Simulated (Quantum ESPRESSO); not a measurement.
# MgB2 (P6/mmm): zone-centre phonons, part 2 of 2

Aim: the zone-centre modes of MgB2 (P6/mmm).

Quantum ESPRESSO 7.5; DFT LDA, scalar-relativistic, plane waves, PseudoDojo norm-conserving pseudopotentials.

So far. Step 2 (A first look): No gap opens on this mesh, so smearing is kept; the start stands at -7.3 GPa. Step 4 (Self-consistent run for the response): The cell stands at -0.032 GPa, close enough for phonons. The relaxed cell has a = 3.035, c = 3.463 Å (conventional setting).

### Step 5. Linear response at Γ

At q = 0 one unit cell holds all displacements; symmetry groups them into irreducible representations that are solved one by one. With smeared occupations no response to a homogeneous field can be asked.

The input, ph.in:

```
phonons
 &inputph
    prefix='x',
    outdir='./tmp',
    fildyn='g.dyn',
    tr2_ph=1.0d-18,
    alpha_mix(1)=0.4,
    nmix_ph=8,
 /
0.000000000000 0.000000000000 0.000000000000
```

The run is started by

```console
OMP_NUM_THREADS=1 mpirun -n 4 ph.x -nk 4 -in ph.in > ph.out
```

The log of the run:

```text
[banners, grids, parts of the stress and lines that vanish by symmetry left out]
[banner, memory and clock lines left out]
Program PHONON v.7.5

     ./tmp/x.save/

     IMPORTANT: XC functional enforced from input :
     Exchange-correlation= PW
                           (   1   4   0   0   0   0   0)
     Any further DFT definition will be discarded
     Please, verify this is what you really want

     G-vector sticks info

     Reading collected, re-writing distributed wavefunctions in ./tmp/

     Number and degeneracy of irreps per q-point
       N         xq(1)         xq(2)         xq(3)   N irreps
       1   0.000000000   0.000000000   0.000000000       6
        1   2   1   1   2   2

     Calculation of q =    0.0000000   0.0000000   0.0000000

     phonons

     bravais-lattice index     =            4
     lattice parameter (alat)  =       5.7363  a.u.
     unit-cell volume          =     186.4737 (a.u.)^3
     number of atoms/cell      =            3
     number of atomic types    =            2
     kinetic-energy cut-off    =      84.0000  Ry
     charge density cut-off    =     336.0000  Ry
     convergence threshold     =      1.0E-18
     beta                      =       0.4000
     number of iterations used =            8
     Exchange-correlation= PW
                           (   1   4   0   0   0   0   0)

     celldm(1)=    5.73626  celldm(2)=    0.00000  celldm(3)=    1.14078
     celldm(4)=    0.00000  celldm(5)=    0.00000  celldm(6)=    0.00000

     crystal axes: (cart. coord. in units of alat)
               a(1) = (  1.0000  0.0000  0.0000 )
               a(2) = ( -0.5000  0.8660  0.0000 )
               a(3) = (  0.0000  0.0000  1.1408 )

     reciprocal axes: (cart. coord. in units 2 pi/alat)
               b(1) = (  1.0000  0.5774 -0.0000 )
               b(2) = (  0.0000  1.1547  0.0000 )
               b(3) = (  0.0000 -0.0000  0.8766 )

     Atoms inside the unit cell:

     Cartesian axes

     site n.  atom      mass           positions (alat units)
        1  Mg     24.3050   tau(    1) = (    0.00000    0.00000    0.00000  )
        2  B      10.8100   tau(    2) = (   -0.00000    0.57735    0.57039  )
        3  B      10.8100   tau(    3) = (    0.50000    0.28868    0.57039  )

     Computing dynamical matrix for
                    q = (   0.0000000   0.0000000   0.0000000 )

     25 Sym.Ops. (with q -> -q+G )

     G cutoff =  280.0511  (  19455 G-vectors)     FFT grid: ( 36, 36, 40)

     number of k points=   162  Marzari-Vanderbilt smearing, width (Ry)=  0.0200

     PseudoPot. # 1 for Mg read from file:
     ./pseudo/Mg.upf
     Pseudo is Norm-conserving, Zval = 10.0
     Using radial grid of 1510 points,  4 beta functions with:
                l(1) =   0
                l(2) =   0
                l(3) =   1
                l(4) =   1

     PseudoPot. # 2 for B  read from file:
     ./pseudo/B.upf
     Pseudo is Norm-conserving + core correction, Zval =  3.0
     Using radial grid of 1498 points,  4 beta functions with:
                l(1) =   0
                l(2) =   0
                l(3) =   1
                l(4) =   1

     Mode symmetry, D_6h(6/mmm) point group:

     Atomic displacements:
     There are    6 irreducible representations

     Representation     1      1 modes -  To be done

     Representation     2      2 modes -  To be done

     Representation     3      1 modes -  To be done

     Representation     4      1 modes -  To be done

     Representation     5      2 modes -  To be done

     Representation     6      2 modes -  To be done

     Alpha used in Ewald sum =   2.8000

     Representation #   1 mode #   1

     Self-consistent Calculation
      iter #   1   av.it.:   3.7
      thresh= 1.000E-02 alpha_mix =  0.400 |ddv_scf|^2 =  2.720E-08
      iter #   2   av.it.:   9.6
      thresh= 1.649E-05 alpha_mix =  0.400 |ddv_scf|^2 =  7.040E-09
      iter #   3   av.it.:   9.7
      thresh= 8.391E-06 alpha_mix =  0.400 |ddv_scf|^2 =  1.048E-10
      iter #   4   av.it.:   9.4
      thresh= 1.024E-06 alpha_mix =  0.400 |ddv_scf|^2 =  6.547E-13
      iter #   5   av.it.:  10.0
      thresh= 8.091E-08 alpha_mix =  0.400 |ddv_scf|^2 =  3.101E-15
      iter #   6   av.it.:   9.3
      thresh= 5.569E-09 alpha_mix =  0.400 |ddv_scf|^2 =  3.120E-17
      iter #   7   av.it.:  10.0
      thresh= 5.586E-10 alpha_mix =  0.400 |ddv_scf|^2 =  8.284E-20

     End of self-consistent calculation

     Convergence has been achieved

     Representation #   2 modes #   2   3

     Self-consistent Calculation
      iter #   1   av.it.:   5.0
      thresh= 1.000E-02 alpha_mix =  0.400 |ddv_scf|^2 =  1.949E-07
      iter #   2   av.it.:  10.5
      thresh= 4.415E-05 alpha_mix =  0.400 |ddv_scf|^2 =  2.376E-08
      iter #   3   av.it.:  11.2
      thresh= 1.541E-05 alpha_mix =  0.400 |ddv_scf|^2 =  9.308E-11
      iter #   4   av.it.:  10.8
      thresh= 9.648E-07 alpha_mix =  0.400 |ddv_scf|^2 =  6.664E-13
      iter #   5   av.it.:  11.1
      thresh= 8.163E-08 alpha_mix =  0.400 |ddv_scf|^2 =  4.344E-14
      iter #   6   av.it.:  11.8
      thresh= 2.084E-08 alpha_mix =  0.400 |ddv_scf|^2 =  1.024E-16
      iter #   7   av.it.:  11.6
      thresh= 1.012E-09 alpha_mix =  0.400 |ddv_scf|^2 =  1.703E-17
[...]
End of self-consistent calculation

     Convergence has been achieved

     Representation #   3 mode #   4

     Self-consistent Calculation
[...]
End of self-consistent calculation

     Convergence has been achieved

     Representation #   4 mode #   5

     Self-consistent Calculation
[...]
End of self-consistent calculation

     Convergence has been achieved

     Representation #   5 modes #   6   7

     Self-consistent Calculation
[...]
End of self-consistent calculation

     Convergence has been achieved

     Representation #   6 modes #   8   9

     Self-consistent Calculation
[...]
iter #   3   av.it.:  12.2
      thresh= 1.127E-04 alpha_mix =  0.400 |ddv_scf|^2 =  4.981E-09
      iter #   4   av.it.:  12.3
      thresh= 7.058E-06 alpha_mix =  0.400 |ddv_scf|^2 =  2.558E-11
      iter #   5   av.it.:  11.2
      thresh= 5.058E-07 alpha_mix =  0.400 |ddv_scf|^2 =  6.816E-12
      iter #   6   av.it.:  11.9
      thresh= 2.611E-07 alpha_mix =  0.400 |ddv_scf|^2 =  5.013E-15
      iter #   7   av.it.:  12.4
      thresh= 7.080E-09 alpha_mix =  0.400 |ddv_scf|^2 =  4.427E-16
      iter #   8   av.it.:  12.6
      thresh= 2.104E-09 alpha_mix =  0.400 |ddv_scf|^2 =  3.465E-18
      iter #   9   av.it.:  12.7
      thresh= 1.861E-10 alpha_mix =  0.400 |ddv_scf|^2 =  5.374E-21

     End of self-consistent calculation

     Convergence has been achieved

     Number of q in the star =    1
     List of q in the star:
          1   0.000000000   0.000000000   0.000000000

     Diagonalizing the dynamical matrix

     q = (    0.000000000   0.000000000   0.000000000 )

 **************************************************************************
     freq (    1) =       0.182337 [THz] =       6.082113 [cm-1]
     freq (    2) =       0.182337 [THz] =       6.082113 [cm-1]
     freq (    3) =       0.410815 [THz] =      13.703308 [cm-1]
     freq (    4) =      10.375938 [THz] =     346.104030 [cm-1]
     freq (    5) =      10.375938 [THz] =     346.104030 [cm-1]
     freq (    6) =      12.474356 [THz] =     416.099711 [cm-1]
     freq (    7) =      18.038470 [THz] =     601.698603 [cm-1]
     freq (    8) =      18.038470 [THz] =     601.698603 [cm-1]
     freq (    9) =      21.188455 [THz] =     706.770797 [cm-1]
 **************************************************************************

     Mode symmetry, D_6h(6/mmm) point group:

     freq (   1-   2) =          6.1  [cm-1]   --> E_1u            I
     freq (   3-   3) =         13.7  [cm-1]   --> A_2u            I
     freq (   4-   5) =        346.1  [cm-1]   --> E_1u            I
     freq (   6-   6) =        416.1  [cm-1]   --> A_2u            I
     freq (   7-   8) =        601.7  [cm-1]   --> E_2g            R
     freq (   9-   9) =        706.8  [cm-1]   --> B_1g
```

It took 2.2 min on 4 MPI ranks of AMD EPYC 9R45, shared host.

Read from the output:

| Property | Result |
| --- | --- |
| largest acoustic frequency at the zone centre before the sum rule | 13.7 cm⁻¹ |
| highest optical zone-centre mode (no LO-TO term) | 706.8 cm⁻¹ |
| lowest optical zone-centre mode | 346.1 cm⁻¹ |

The acoustic modes at Γ come out as far as 13.7 cm⁻¹ from zero, where they should vanish, a sizeable error of basis and grid.

### Step 6. Modes with the sum rule

A rigid shift of the crystal must cost nothing, but grids and finite bases break this; the acoustic sum rule is imposed before the matrix is diagonalised again.

The input, dynmat.in:

```
 &input
    fildyn='g.dyn',
    asr='crystal',
    fileig='dynmat.eig',
 /
```

The run is started by

```console
dynmat.x -in dynmat.in > dynmat.out
```

The log of the run:

```text
[banner, memory and clock lines left out]
Program DYNMAT v.7.5

     Reading Dynamical Matrix from file g.dyn
     ...Force constants read
     ...epsilon and Z* not read (not found on file)
     Acoustic Sum Rule: || Z*(ASR) - Z*(orig)|| =    0.000000E+00
     Acoustic Sum Rule: ||dyn(ASR) - dyn(orig)||=    5.061197E-04
     A direction for q was not specified:TO-LO splitting will be absent

     Polarizability (A^3 units)
     multiply by 1.000000 for Clausius-Mossotti correction
         0.000000    0.000000    0.000000
         0.000000    0.000000    0.000000
         0.000000    0.000000    0.000000

     IR activities are in (D/A)^2/amu units

# mode   [cm-1]    [THz]      IR
    1     -0.00   -0.0000    0.0000
    2      0.00    0.0000    0.0000
    3      0.00    0.0000    0.0000
    4    346.15   10.3775    0.0000
    5    346.15   10.3775    0.0000
    6    416.30   12.4804    0.0000
    7    601.70   18.0385    0.0000
    8    601.70   18.0385    0.0000
    9    706.77   21.1885    0.0000

[end of the log left out, with the tail of the file of modes that dynmat.x writes under the same name]
```

The job ended after 0.6 s (1 thread).

Unit eigenvectors of the mass-weighted matrix after the sum rule; no LO-TO term. Modes at Γ, with each element's share of the kinetic energy:

```
mode  frequency (cm⁻¹)  symmetry  Mg %  B %
   1               0.0  acoustic    53   47
   2               0.0  acoustic    53   47
   3               0.0  acoustic    53   47
   4             346.2       E1u    47   53
   5             346.2       E1u    47   53
   6             416.3       A2u    47   53
   7             601.7       E2g     0  100
   8             601.7       E2g     0  100
   9             706.8       B1g     0  100
```

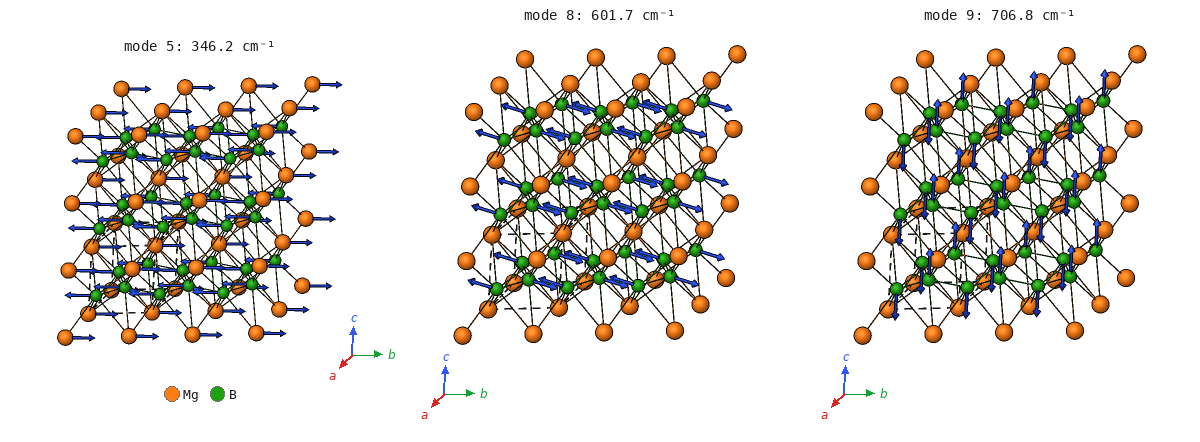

Displacement patterns of modes 5, 8 and 9 at Γ; arrows are exaggerated. 2×3×3 cells are drawn. Some periodic images of atoms are drawn too.

The rule moves no optical mode by more than 0.3 cm⁻¹.

### Step 7. Results

* space group after relaxation: P6/mmm
* volume per atom: 9.21 Å³
* highest optical zone-centre mode (no LO-TO term): 706.8 cm⁻¹
* lowest optical zone-centre mode: 346.1 cm⁻¹
* imaginary optical modes at the zone centre (no q mesh in this session): none

At the LDA level the optical modes of MgB2 (P6/mmm) at the zone centre run from 346 to 707 cm⁻¹. Of the 6 optical modes, 3 are infrared active alone, 2 are Raman active alone and 1 is silent; inversion symmetry keeps the two sets apart. Left out of this account: PBE with PseudoDojo NC, since it is gradient-corrected and no frozen-mode check or second program bears its response out; PBEsol with PseudoDojo NC, since it is gradient-corrected and no frozen-mode check or second program bears its response out. What is said of the levels holds for those shown. These are harmonic frequencies at zero temperature: anharmonic shifts and linewidths and thermal expansion are left out. In a metal the frequencies hang on the k mesh and the smearing, most of all near Kohn anomalies.

Comparison with the measured values:

| quantity | measured | LDA PseudoDojo norm-conserving, Quantum ESPRESSO |
| --- | --- | --- |
| lattice constant a (Å) | 3.086 | 3.035 (-1.6 %) |
| lattice constant c (Å) | 3.523 | 3.463 (-1.7 %) |
| Raman mode, E2g boron stretching mode … (cm⁻¹) | 635 | 602 (-5.2 %) |

Measured values from arxiv:cond-mat/0105402 (2001) and arxiv:0710.2801 (2007).

How well it matches: The lattice constant a is off by -1.6 %: a clear miss. The lattice constant c is off by -1.7 %: fair agreement. The Raman mode is off by -5.2 %: fair agreement. The grades are ours: good and fair within 0.7 and 1.5 % for the lattice constant a, 0.8 and 2 % for the lattice constant c and 3 and 7 % for the Raman mode. Zero-point motion and thermal expansion (measured at up to 300 K) are not in the computed lattice constants and Raman mode.

[Host names and launcher messages were left out of these logs when they were recorded.]

[Logs are printed without paths, hosts, clocks, repeated set-up lines and the standing remarks that a program may print on its own settings, such as how far it seeks lower states.]

[Hosts, paths, dates, database ids (printed as entryN), source tags and the programs' standing remarks are cut or masked in the printed files.]
